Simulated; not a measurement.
Geometry relaxation, with input and output: CH₇NSi

- system: CH₇NSi
- method: RKS PBE0-D4/def2-TZVP

Figures and captions count atoms from 1; the log counts them from 0 in places.

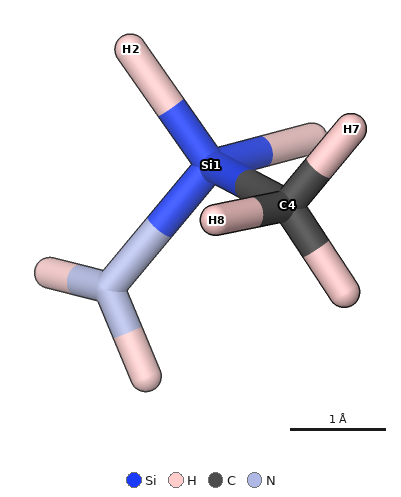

The structure as given in the input (stick view, seen at a tilt; atoms are numbered from 1 in the order of the input). Bond lengths as drawn: C–H 1.09 Å, C–Si 1.86 Å, H–N 1.01 Å, H–Si 1.49 Å and N–Si 1.74 Å.

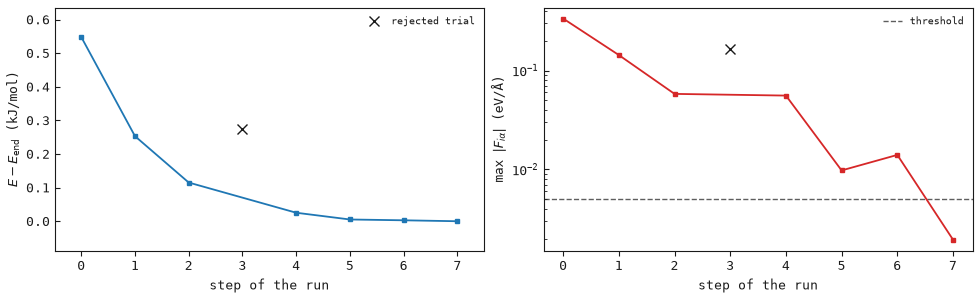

Progress of the relaxation, step by step (the first geometry is step 0 here and step 1 in the log).

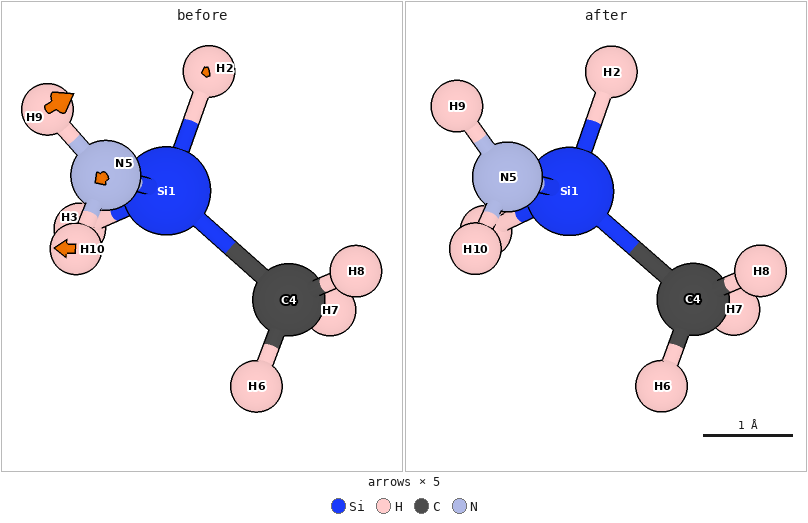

Before (left) and after (right) the relaxation, at one scale (ball-and-stick view, seen at a tilt). The orange arrows give the displacements, magnified 5 times. After 7 geometry steps the energy has fallen by 0.55 kJ/mol. The largest force component goes from 0.34 to 0.002 eV/Å. The line search rejected the trial step at point 3 (counted from 0) and went back. The largest move after the best rigid fit is that of H9, 0.083 Å. By element the largest moves are H 0.083 Å, N 0.035 Å, Si 0.015 Å, C 0.006 Å. Among the contacts that change: Si1–N5 1.739 → 1.724 Å. Among the angles that change: Si1–N5–H10 117.6° → 119.6°. (Atoms are counted from 1 in the order of the input.)

The input that produced these results follows, with the program's output.

## The input
```yaml
crystal:
  periodic: [false, false, false]
  atoms:
    - {symbol: Si, position_ang: [-0.967872, 0.658115, -0.197609]}
    - {symbol: H, position_ang: [-1.887309, -0.471900, 0.106083]}
    - {symbol: H, position_ang: [-1.814800, 1.830015, -0.575902]}
    - {symbol: C, position_ang: [0.088213, 1.109807, 1.265640]}
    - {symbol: N, position_ang: [0.063144, 0.095098, -1.479556]}
    - {symbol: H, position_ang: [0.776664, 1.921796, 1.016036]}
    - {symbol: H, position_ang: [-0.534449, 1.448738, 2.097245]}
    - {symbol: H, position_ang: [0.675203, 0.249821, 1.596054]}
    - {symbol: H, position_ang: [-0.378143, -0.329198, -2.282675]}
    - {symbol: H, position_ang: [0.800466, 0.710563, -1.792534]}
basis:
  gaussian: {orbitals: def2-TZVP}
hamiltonian: {xc: pbe0, dispersion: d4}
relax: {f_tol: 0.005, max_steps: 200}
```

Launched with:
```bash
dft run in.yaml --threads 8 --pin off --events-out ev --progress --plain --max-ram 19148MiB
```

## Log
```
Functional definition: PBE0
  name "PBE0"
  cite "Adamo & Barone, J. Chem. Phys. 110, 6158 (1999) doi:10.1063/1.478522"
  cite "Perdew, Burke & Ernzerhof, Phys. Rev. Lett. 77, 3865 (1996) doi:10.1103/PhysRevLett.77.3865"
  parent pbe
  parameter a = 0.25
  parameter kappa = 0.804
  parameter beta = 0.06672455060314922
  exchange = (1 - a)*pbe_x(kappa = kappa, mu = beta*pi^2/3) + a*exact_x
  correlation = pbe_c(beta = beta)
911 factors; their error is unknown
mean field evaluation 1: about -10504.5191 eV, gradient 7.1e1 eV
mean field evaluation 2: about -10496.1475 eV, gradient 8.9e1 eV
mean field evaluation 4: about -10514.4664 eV, gradient 4.8e0 eV
mean field evaluation 8: about -10514.5483 eV, gradient 4.2e-2 eV
mean field -10514.54827811 eV, -386.4025222037 hartree, gradient 1.3e-5 eV, S^2 0.000000; 0 other end points of the search recorded, 0 dependent functions left out
the calculation of the forces begins
reference -10514.54830791 eV, -386.4025232989 hartree; 17, 17 occupied and 124, 124 virtual orbitals, 911 factors
relax step   1: F+E_penalty+E_count = -10514.67797574 eV  Δ(F+E_penalty+E_count) = +0.000e0 eV  max|allowed force component| = 3.351e-1 eV/Å  Δτ_max = 0.0000 Å  (25 SCF iters, accepted)
these checks for a lower state are left out or cut short: starts, cluster_reference, orbital_swaps, neighbouring_geometries, increment
911 factors; their error is unknown
mean field evaluation 16: about -10514.5191 eV, gradient 8.5e-1 eV
mean field -10514.55130570 eV, -386.4026334657 hartree, gradient 1.2e-5 eV, S^2 0.000000; 0 other end points of the search recorded, 0 dependent functions left out
the calculation of the forces begins
reference -10514.55133554 eV, -386.4026345624 hartree; 17, 17 occupied and 124, 124 virtual orbitals, 911 factors
relax step   2: F+E_penalty+E_count = -10514.68103414 eV  Δ(F+E_penalty+E_count) = -3.058e-3 eV  max|allowed force component| = 1.434e-1 eV/Å  Δτ_max = 0.0177 Å  (30 SCF iters, accepted)
these checks for a lower state are left out or cut short: starts, cluster_reference, orbital_swaps, neighbouring_geometries, increment
911 factors; their error is unknown
mean field -10514.55266301 eV, -386.4026833460 hartree, gradient 1.2e-5 eV, S^2 0.000000; 0 other end points of the search recorded, 0 dependent functions left out
the calculation of the forces begins
reference -10514.55269287 eV, -386.4026844433 hartree; 17, 17 occupied and 124, 124 virtual orbitals, 911 factors
relax step   3: F+E_penalty+E_count = -10514.68246435 eV  Δ(F+E_penalty+E_count) = -1.430e-3 eV  max|allowed force component| = 5.807e-2 eV/Å  Δτ_max = 0.0176 Å  (29 SCF iters, accepted)
these checks for a lower state are left out or cut short: starts, cluster_reference, orbital_swaps, neighbouring_geometries, increment
911 factors; their error is unknown
mean field evaluation 32: about -10514.5513 eV, gradient 2.8e-1 eV
mean field -10514.55135776 eV, -386.4026353788 hartree, gradient 1.2e-5 eV, S^2 0.000000; 0 other end points of the search recorded, 0 dependent functions left out
the calculation of the forces begins
reference -10514.55138772 eV, -386.4026364797 hartree; 17, 17 occupied and 124, 124 virtual orbitals, 911 factors
relax step   4: F+E_penalty+E_count = -10514.68081172 eV  Δ(F+E_penalty+E_count) = +1.653e-3 eV  max|allowed force component| = 1.645e-1 eV/Å  Δτ_max = 0.0442 Å  (29 SCF iters, rejected (line search))
these checks for a lower state are left out or cut short: starts, cluster_reference, orbital_swaps, neighbouring_geometries, increment
911 factors; their error is unknown
mean field -10514.55364169 eV, -386.4027193116 hartree, gradient 1.2e-5 eV, S^2 0.000000; 0 other end points of the search recorded, 0 dependent functions left out
the calculation of the forces begins
reference -10514.55367160 eV, -386.4027204109 hartree; 17, 17 occupied and 124, 124 virtual orbitals, 911 factors
relax step   5: F+E_penalty+E_count = -10514.68339492 eV  Δ(F+E_penalty+E_count) = -9.306e-4 eV  max|allowed force component| = 5.583e-2 eV/Å  Δτ_max = 0.0221 Å  (29 SCF iters, accepted)
these checks for a lower state are left out or cut short: starts, cluster_reference, orbital_swaps, neighbouring_geometries, increment
911 factors; their error is unknown
mean field -10514.55388682 eV, -386.4027283199 hartree, gradient 1.2e-5 eV, S^2 0.000000; 0 other end points of the search recorded, 0 dependent functions left out
the calculation of the forces begins
reference -10514.55391675 eV, -386.4027294200 hartree; 17, 17 occupied and 124, 124 virtual orbitals, 911 factors
relax step   6: F+E_penalty+E_count = -10514.68360316 eV  Δ(F+E_penalty+E_count) = -2.082e-4 eV  max|allowed force component| = 9.785e-3 eV/Å  Δτ_max = 0.0138 Å  (30 SCF iters, accepted)
these checks for a lower state are left out or cut short: starts, cluster_reference, orbital_swaps, neighbouring_geometries, increment
911 factors; their error is unknown
mean field -10514.55391152 eV, -386.4027292276 hartree, gradient 1.2e-5 eV, S^2 0.000000; 0 other end points of the search recorded, 0 dependent functions left out
the calculation of the forces begins
reference -10514.55394146 eV, -386.4027303279 hartree; 17, 17 occupied and 124, 124 virtual orbitals, 911 factors
relax step   7: F+E_penalty+E_count = -10514.68362799 eV  Δ(F+E_penalty+E_count) = -2.483e-5 eV  max|allowed force component| = 1.404e-2 eV/Å  Δτ_max = 0.0105 Å  (30 SCF iters, accepted)
these checks for a lower state are left out or cut short: starts, cluster_reference, orbital_swaps, neighbouring_geometries, increment
911 factors; their error is unknown
mean field evaluation 64: about -10514.5540 eV, gradient 1.2e-5 eV
mean field -10514.55395996 eV, -386.4027310079 hartree, gradient 1.2e-5 eV, S^2 0.000000; 0 other end points of the search recorded, 0 dependent functions left out
the calculation of the forces begins
reference -10514.55398991 eV, -386.4027321085 hartree; 17, 17 occupied and 124, 124 virtual orbitals, 911 factors
relax step   8: F+E_penalty+E_count = -10514.68365750 eV  Δ(F+E_penalty+E_count) = -2.950e-5 eV  max|allowed force component| = 1.954e-3 eV/Å  Δτ_max = 0.0052 Å  (31 SCF iters, accepted)
911 factors; their error is unknown
mean field -10514.55395996 eV, -386.4027310079 hartree, gradient 3.7e-5 eV, S^2 0.000000; 1 other end points of the search recorded, 0 dependent functions left out
the calculation of the forces begins
reference -10514.55398991 eV, -386.4027321085 hartree; 17, 17 occupied and 124, 124 virtual orbitals, 911 factors
Total energy: -10514.68368745 eV, -386.4074984051 hartree
Atom 0 at    -0.961505     0.664652    -0.209287 Å, force    -0.000276     0.000436    -0.001954 eV/Å
Atom 1 at    -1.886211    -0.463084     0.088666 Å, force    -0.000255    -0.000816    -0.000247 eV/Å
Atom 2 at    -1.811616     1.851321    -0.540705 Å, force     0.000482    -0.000391     0.000133 eV/Å
Atom 3 at     0.085292     1.106080     1.268783 Å, force    -0.000387     0.001017    -0.000029 eV/Å
Atom 4 at     0.055160     0.126045    -1.493483 Å, force    -0.000135     0.000178     0.000132 eV/Å
Atom 5 at     0.779063     1.916136     1.027211 Å, force    -0.000540    -0.000081     0.000335 eV/Å
Atom 6 at    -0.542524     1.445635     2.096511 Å, force     0.001200     0.000110     0.001050 eV/Å
Atom 7 at     0.668984     0.246458     1.604412 Å, force    -0.000212    -0.000512     0.000285 eV/Å
Atom 8 at    -0.350361    -0.400229    -2.250917 Å, force     0.000265     0.000602     0.001280 eV/Å
Atom 9 at     0.784835     0.729841    -1.838409 Å, force    -0.000141    -0.000545    -0.000984 eV/Å
Dipole moment:     0.142471     0.070571    -0.148563 e Å
```

## Trajectory as extended XYZ (Å, eV, eV/Å), 8 frames, from step=1 to step=8
```
10
Properties=species:S:1:pos:R:3:forces:R:3 step=1 energy=-10514.67798
Si   -0.9679    0.6581   -0.1976    0.1649  -0.1916  -0.3351
H    -1.8873   -0.4719    0.1061   -0.0254   0.0239   0.0357
H    -1.8148    1.8300   -0.5759   -0.0248   0.0422   0.0593
C     0.0882    1.1098    1.2656   -0.0065   0.0250   0.0419
N     0.0631    0.0951   -1.4796   -0.1247   0.1358   0.1130
H     0.7767    1.9218    1.0160    0.0033  -0.0082   0.0021
H    -0.5344    1.4487    2.0972    0.0127  -0.0024   0.0167
H     0.6752    0.2498    1.5961   -0.0072   0.0204   0.0014
H    -0.3781   -0.3292   -2.2827    0.0171  -0.0166   0.0464
H     0.8005    0.7106   -1.7925   -0.0093  -0.0285   0.0187
10
Properties=species:S:1:pos:R:3:forces:R:3 step=2 energy=-10514.68103
Si   -0.9657    0.6549   -0.2047    0.0905  -0.0678  -0.1434
H    -1.8925   -0.4665    0.1095    0.0011  -0.0011  -0.0063
H    -1.8146    1.8350   -0.5589   -0.0060   0.0100   0.0025
C     0.0854    1.1093    1.2635    0.0145  -0.0036   0.0260
N     0.0660    0.0985   -1.4832   -0.1292   0.0947   0.0751
H     0.7753    1.9203    1.0150    0.0037   0.0001  -0.0002
H    -0.5363    1.4480    2.0960   -0.0021  -0.0014  -0.0037
H     0.6725    0.2505    1.5954    0.0075   0.0065   0.0091
H    -0.3691   -0.3423   -2.2802    0.0218  -0.0150   0.0287
H     0.8001    0.7151   -1.7996   -0.0020  -0.0223   0.0122
10
Properties=species:S:1:pos:R:3:forces:R:3 step=3 energy=-10514.68246
Si   -0.9639    0.6563   -0.2095   -0.0140   0.0100   0.0480
H    -1.8920   -0.4645    0.1034    0.0013  -0.0058  -0.0099
H    -1.8142    1.8395   -0.5543    0.0065  -0.0030  -0.0031
C     0.0860    1.1079    1.2631    0.0034  -0.0056   0.0081
N     0.0622    0.1055   -1.4831   -0.0319   0.0269  -0.0581
H     0.7760    1.9196    1.0173    0.0008   0.0050  -0.0012
H    -0.5379    1.4452    2.0946   -0.0044   0.0039  -0.0032
H     0.6743    0.2508    1.5973    0.0018  -0.0024   0.0001
H    -0.3651   -0.3570   -2.2716    0.0308  -0.0054   0.0224
H     0.7958    0.7195   -1.8044    0.0057  -0.0235  -0.0031
10
Properties=species:S:1:pos:R:3:forces:R:3 step=4 energy=-10514.68081 accepted=F
Si   -0.9576    0.6588   -0.2062   -0.0569   0.0240  -0.0614
H    -1.8856   -0.4679    0.0901    0.0200   0.0037   0.0140
H    -1.8111    1.8429   -0.5348   -0.0116   0.0178   0.0190
C     0.0861    1.1098    1.2760    0.0241  -0.0213  -0.1236
N     0.0387    0.1309   -1.5105    0.1178   0.0534   0.1645
H     0.7741    1.9243    1.0301   -0.0075  -0.0166   0.0076
H    -0.5458    1.4513    2.0998    0.0001  -0.0287  -0.0083
H     0.6760    0.2544    1.6113   -0.0013   0.0068   0.0331
H    -0.3610   -0.3824   -2.2764   -0.0590  -0.0428  -0.0462
H     0.8073    0.7007   -1.8266   -0.0257   0.0038   0.0012
10
Properties=species:S:1:pos:R:3:forces:R:3 step=5 energy=-10514.68340
Si   -0.9650    0.6602   -0.2091    0.0558  -0.0083   0.0195
H    -1.8869   -0.4658    0.0952   -0.0215  -0.0227   0.0019
H    -1.8154    1.8430   -0.5417   -0.0268   0.0338  -0.0124
C     0.0858    1.1069    1.2650   -0.0032  -0.0044   0.0092
N     0.0549    0.1203   -1.4908   -0.0131   0.0030  -0.0075
H     0.7794    1.9157    1.0191   -0.0001   0.0013  -0.0016
H    -0.5401    1.4503    2.0928    0.0037  -0.0019  -0.0025
H     0.6698    0.2485    1.6038   -0.0051   0.0044  -0.0045
H    -0.3576   -0.3766   -2.2646    0.0115  -0.0007   0.0033
H     0.7963    0.7205   -1.8172   -0.0013  -0.0045  -0.0055
10
Properties=species:S:1:pos:R:3:forces:R:3 step=6 energy=-10514.68360
Si   -0.9633    0.6622   -0.2090    0.0097  -0.0024   0.0095
H    -1.8874   -0.4651    0.0917   -0.0014  -0.0038  -0.0006
H    -1.8150    1.8471   -0.5400   -0.0043   0.0083  -0.0030
C     0.0858    1.1064    1.2672   -0.0044   0.0026  -0.0046
N     0.0540    0.1241   -1.4928    0.0098   0.0066  -0.0076
H     0.7800    1.9152    1.0223   -0.0026  -0.0018   0.0017
H    -0.5410    1.4492    2.0944    0.0032  -0.0010  -0.0010
H     0.6692    0.2476    1.6054   -0.0011  -0.0012  -0.0013
H    -0.3528   -0.3883   -2.2590   -0.0023  -0.0029   0.0033
H     0.7917    0.7244   -1.8274   -0.0066  -0.0043   0.0036
10
Properties=species:S:1:pos:R:3:forces:R:3 step=7 energy=-10514.68363
Si   -0.9619    0.6638   -0.2092   -0.0117  -0.0030  -0.0063
H    -1.8861   -0.4643    0.0892   -0.0017   0.0014   0.0000
H    -1.8118    1.8507   -0.5399   -0.0020  -0.0016  -0.0025
C     0.0849    1.1062    1.2677    0.0113   0.0011   0.0140
N     0.0548    0.1253   -1.4933   -0.0106  -0.0062   0.0045
H     0.7787    1.9159    1.0250    0.0011  -0.0024   0.0001
H    -0.5414    1.4470    2.0961   -0.0031  -0.0006  -0.0025
H     0.6684    0.2467    1.6042    0.0017   0.0021  -0.0017
H    -0.3513   -0.3970   -2.2534    0.0074   0.0076   0.0065
H     0.7867    0.7287   -1.8337    0.0075   0.0015  -0.0122
10
Properties=species:S:1:pos:R:3:forces:R:3 step=8 energy=-10514.68366
Si   -0.9615    0.6647   -0.2093   -0.0003   0.0004  -0.0020
H    -1.8862   -0.4631    0.0887   -0.0003  -0.0008  -0.0002
H    -1.8116    1.8513   -0.5407    0.0005  -0.0004   0.0001
C     0.0853    1.1061    1.2688   -0.0004   0.0010   0.0000
N     0.0552    0.1260   -1.4935   -0.0001   0.0002   0.0001
H     0.7791    1.9161    1.0272   -0.0005  -0.0001   0.0003
H    -0.5425    1.4456    2.0965    0.0012   0.0001   0.0010
H     0.6690    0.2465    1.6044   -0.0002  -0.0005   0.0003
H    -0.3504   -0.4002   -2.2509    0.0003   0.0006   0.0013
H     0.7848    0.7298   -1.8384   -0.0001  -0.0005  -0.0010
```

## Results in brief

```tsv
quantity	value
outcome	converged
total energy	−10514.6837 eV
mean-field energy	−10514.5540 eV
dispersion energy	−0.1297 eV
SCF solution under orbital rotations	stable
largest force (length of the vector) at the end	0.002 eV/Å
dipole moment	1.05 D
hardware	8 threads of AMD EPYC, 31 GiB of memory available, shared host
wall time	3.1 s (CPU time 19 s)
peak memory	0.61 GiB
```
